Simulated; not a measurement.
**SnO: 5 runs along one coordinate**

System: SnO (slab, 8 atoms in the cell).
Method: DFT PBE+D3(BJ), scalar-relativistic, plane waves, PAW, PAW set soft_1, no spin polarisation.

The 5 runs differ only in the geometry, by a shift of atoms along one path in a fixed cell. The shift s is measured from run 3: O7 moves along the Cartesian direction (0.71, 0.71, 0.00), and Sn5, O6 and Sn8 with it in fixed proportion. The structure derives from a Materials Project entry.

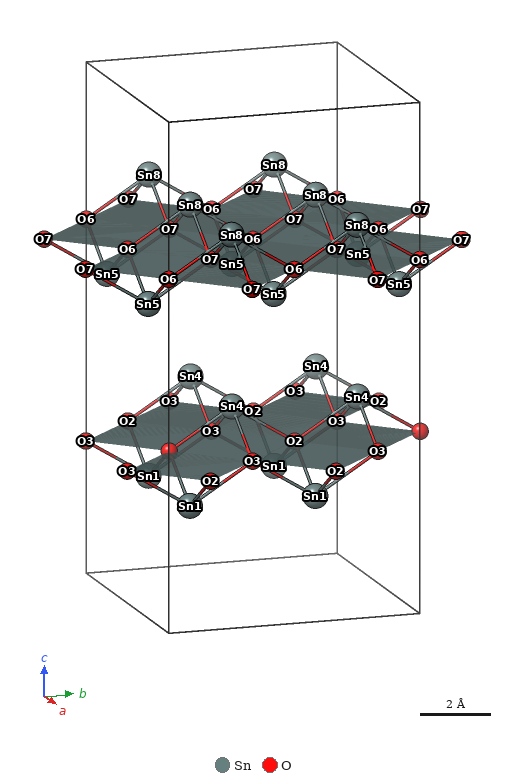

Figure 1. The structure of run 3 (polyhedral view of the 2 × 2 repeat of the cell, with the vacuum cut short, seen slightly off an axis; polyhedra are completed across the faces of the cell; atoms are numbered from 1 in the order of the input). An atom can appear more than once, as a periodic image.

**Input of run 3**
```yaml
crystal:
  lattice:
    - [3.8201630918, 0.0, 0.0]
    - [0.0, 3.8201630918, 0.0]
    - [0.0, 0.0, 22.2260821141]
  atoms:
    - { symbol: Sn, position: [0.75, 0.25, 0.2024648328] }
    - { symbol: O, position: [0.25, 0.25, 0.2556240231] }
    - { symbol: O, position: [0.75, 0.75, 0.2556240231] }
    - { symbol: Sn, position: [0.25, 0.75, 0.3087832134] }
    - { symbol: Sn, position: [0.5, 1.0, 0.4662558612] }
    - { symbol: O, position: [1.0, 1.0, 0.5194150515] }
    - { symbol: O, position: [0.5, 0.5, 0.5194150515] }
    - { symbol: Sn, position: [1.0, 0.5, 0.5725742418] }
basis:
  ecutwfc: 420
kpoints:
  mp_grid: { grid: [7, 7, 1] }
hamiltonian:
  xc: pbe
  pseudopotentials: { kind: paw, paw: { folder: soft_1 } }
  dispersion: d3bj
scf:
  occupations: { method: gaussian, width: 0.05 }
output:
  forces: true
  eigenvalues: true
efield:
  axis: 3
  dipole_correction: true
  ramp_width: 0.04
```

Command:
```bash
dft run input.yaml --threads 2 --pin off --max-ram 6144MiB --backend cpu --events-out ev --progress --plain --runs-dir out
```

Run 2 differs from it as follows:
```diff
-    - { symbol: Sn, position: [0.5, 1.0, 0.4662558612] }
-    - { symbol: O, position: [1.0, 1.0, 0.5194150515] }
-    - { symbol: O, position: [0.5, 0.5, 0.5194150515] }
-    - { symbol: Sn, position: [1.0, 0.5, 0.5725742418] }
+    - { symbol: Sn, position: [0.375, 0.875, 0.4662558612] }
+    - { symbol: O, position: [0.875, 0.875, 0.5194150515] }
+    - { symbol: O, position: [0.375, 0.375, 0.5194150515] }
+    - { symbol: Sn, position: [0.875, 0.375, 0.5725742418] }
```

**Results, with one run withheld**

```csv
run,shift s of O7 (Å),"free energy per atom, from the lowest run given (meV)",gap on the mesh (eV),force along the path (eV/Å)
1,−1.3506,57.25,1.58,0.000
2,−0.6753,?,?,?
3,0.0000,18.83,2.03,0.248
4,0.6753,4.06,2.17,0.104
5,1.3506,0.00,2.28,0.000
```

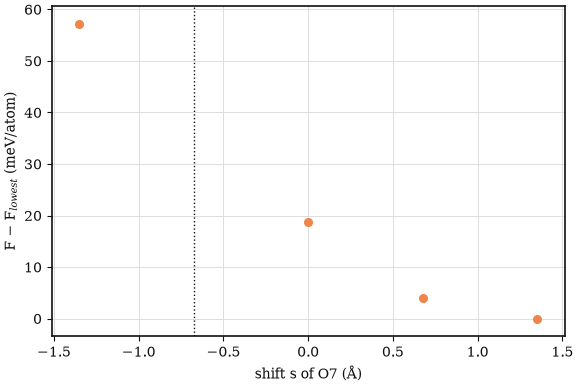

Figure 2. Free energy per atom of the runs given; the dotted line marks run 2.

Estimate the energy of run 2 from the others.

A quadratic polynomial in the coordinate, fitted to the 4 runs given, misses them by at most 1.69 meV per atom. With x = s − 0.1688, it reads F = 14.101 − 19.499 x + 5.9491 x² (meV per atom). At run 2 it gives 34.80 meV per atom, and the run itself gives 43.03. The slope of the fit gives a force −dF/ds of 0.236 eV/Å along the path (summed over the atoms that move), and the printed forces give 0.285 eV/Å. The fit has no minimum inside this range. The fit misses that run by 8.23 meV per atom. The gap on the mesh goes, without turning, from 1.58 eV in run 1 to 2.28 eV in run 5; run 2 has 1.78 eV. These are gaps of this functional on this mesh, which can miss the band edges; they aren't the measured gap.

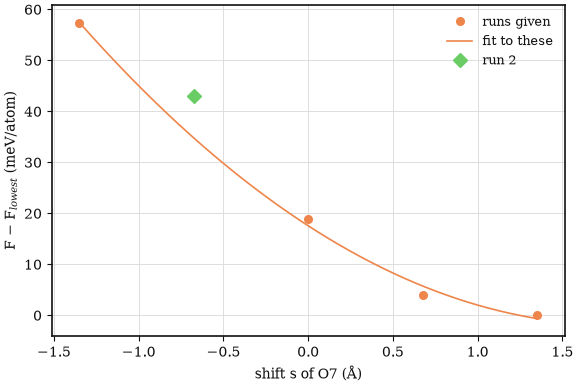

Figure 3. The fit and the withheld run.

**Output, shortened to warnings, some set-up lines, iterations and results (run 2)**
```
Basis set: ecut = 420 eV, 6355 PW (Γ), exchange–correlation on 54×54×300 points (8 copies of the dense FFT grid, shifted against one another)
Symmetry: 2 space group operations
k-points: 16 of 49 (time reversal used)
Initial density: superposition of atomic densities (neutral atoms: chi_scale 0, normalization atom)
[...]
SCF iter   1: F=—  HF=-26376.084328 eV  |F-HF|=—  |Δ(HF+E_count)|=         —  Δρ=9.26e-2  dr2=3.30e1  ethr=3.10e-3  p=-0.000 e·Å  D=-1.58e-7 V/Å  ΔV_dip=0.00 eV  …
SCF iter   2: F=—  HF=-26369.905218 eV  |F-HF|=—  |Δ(HF+E_count)|=    6.18e0  Δρ=6.49e-2  dr2=1.00e1  ethr=3.10e-3  p=0.000 e·Å  D=4.46e-5 V/Å  ΔV_dip=-0.00 eV  …
SCF iter   3: F=—  HF=-26368.013758 eV  |F-HF|=—  |Δ(HF+E_count)|=    1.89e0  Δρ=1.42e-2  dr2=6.21e-1  ethr=3.10e-3  p=-0.000 e·Å  D=-9.52e-6 V/Å  ΔV_dip=0.00 eV  …
SCF iter   4: F=—  HF=-26367.957558 eV  |F-HF|=—  |Δ(HF+E_count)|=   5.62e-2  Δρ=5.61e-3  dr2=1.90e-1  ethr=7.76e-4  p=0.000 e·Å  D=7.51e-5 V/Å  ΔV_dip=-0.00 eV  …
SCF iter   5: F=—  HF=-26367.924959 eV  |F-HF|=—  |Δ(HF+E_count)|=   3.26e-2  Δρ=2.05e-3  dr2=2.33e-2  ethr=2.37e-4  p=-0.000 e·Å  D=-4.37e-5 V/Å  ΔV_dip=0.00 eV  …
SCF iter   6: F=—  HF=-26367.920584 eV  |F-HF|=—  |Δ(HF+E_count)|=   4.37e-3  Δρ=4.72e-4  dr2=1.54e-3  ethr=2.91e-5  p=0.000 e·Å  D=6.08e-5 V/Å  ΔV_dip=-0.00 eV  …
SCF iter   7: F=—  HF=-26367.920728 eV  |F-HF|=—  |Δ(HF+E_count)|=   1.43e-4  Δρ=4.00e-4  dr2=8.43e-4  ethr=1.93e-6  p=-0.000 e·Å  D=-9.26e-5 V/Å  ΔV_dip=0.00 eV  …
SCF iter   8: F=—  HF=-26367.920548 eV  |F-HF|=—  |Δ(HF+E_count)|=   1.79e-4  Δρ=6.05e-5  dr2=1.81e-5  ethr=1.05e-6  p=0.000 e·Å  D=1.76e-4 V/Å  ΔV_dip=-0.00 eV  …
SCF iter   9: F=—  HF=-26367.920333 eV  |F-HF|=—  |Δ(HF+E_count)|=   2.16e-4  Δρ=5.03e-5  dr2=1.22e-5  ethr=2.26e-8  p=-0.000 e·Å  D=-2.05e-4 V/Å  ΔV_dip=0.00 eV  …
SCF iter  10: F=—  HF=-26367.920331 eV  |F-HF|=—  |Δ(HF+E_count)|=   1.74e-6  Δρ=2.32e-5  dr2=2.55e-6  ethr=1.52e-8  p=-0.000 e·Å  D=-8.67e-5 V/Å  ΔV_dip=0.00 eV  …
SCF iter  11: F=-26367.920331 eV  HF=-26367.920331 eV  |F-HF|=7.87e-8  |Δ(HF+E_count)|=   3.36e-7  Δρ=4.13e-6  dr2=9.32e-8  ethr=1.25e-10  p=-0.000 e·Å  D=-1.80e-5 V/Å  …
SCF 1 converged in 11 iterations: F = -26367.920331 eV  dr2 = 9.32e-8
SCF converged after 11 iterations
Free energy (F): -26367.920331 eV
Harris-Foulkes:  -26367.920331 eV  (|F-HF|=7.87e-8)
Internal energy: -26367.920331 eV  (E = F + TS)
E sigma→0 (E₀):  -26367.920331 eV
Fermi energy:    2.238248 eV
Dipole field:    D = 0.000095 V/Å  (p = 0.000171 e·Å, saw-weighted, corrected)
Work function:   Φ+ = 3.9502 eV   Φ− = 3.9523 eV
Levels:          The Fermi level and band energies are counted from a zero that moves with the ramp; work functions are not
--- Per-component energies (eV) ---
  E_band       = -989.308698
  E_kinetic    = 1343.175800
  E_local      = -46280.790905  (includes V_loc(G=0)·N_el)
  E_nonlocal   = 790.268631
  E_hartree    = 22652.630157
  E_xc         = -788.840077
  E_vxc        = -684.402672  (∫ρ·V_xc dr)
  E_paw        = -18125.936271  (= ΣΔE_a)
  E_vpaw       = -1462.836503  (= ΣTr[D̂ρ^β])
  E_aug_tail   = 0.004191  (compensation charges beyond the density's cutoff)
  E_efield     = 0.000000  (sawtooth field / dipole correction)
  E_vefield    = 0.000000  (∫n·V_field dr)
  E_ewald      = 14042.873049
  E_disp       = -1.304906  (pairwise vdW)
  E_smearing   = -0.000000  (= −TS)
  E_closure    = -0.000000  (closes the sum)
  Σ components = -26367.920331   (vs F -26367.920331, Δ=0.00e0)
--- Forces (eV/Å), atoms counted from 1 ---
  atom   1  Sn    -0.01818500    -0.01818500     0.02181190
  atom   2  O      0.03601385    -0.08949347    -0.02221857
  atom   3  O     -0.08949347     0.03601385    -0.02221857
  atom   4  Sn    -0.13013793    -0.13013793    -0.52214724
  atom   5  Sn     0.13015320     0.13015320     0.52241763
  atom   6  O      0.08947884    -0.03601073     0.02204950
  atom   7  O     -0.03601073     0.08947884     0.02204950
  atom   8  Sn     0.01818343     0.01818343    -0.02175630
  max |Σ_I F_I| component: 1.22e-5 eV/Å
```

Run times: 5 timed runs behind this (PBE+D3(BJ) single point; inputs of 8 atoms) took 3.3 to 5.5 s of wall time each (median 5.2 s), on 2 threads of AMD EPYC 9R45 (Zen 5). The hosts were shared, and the program was a development build.
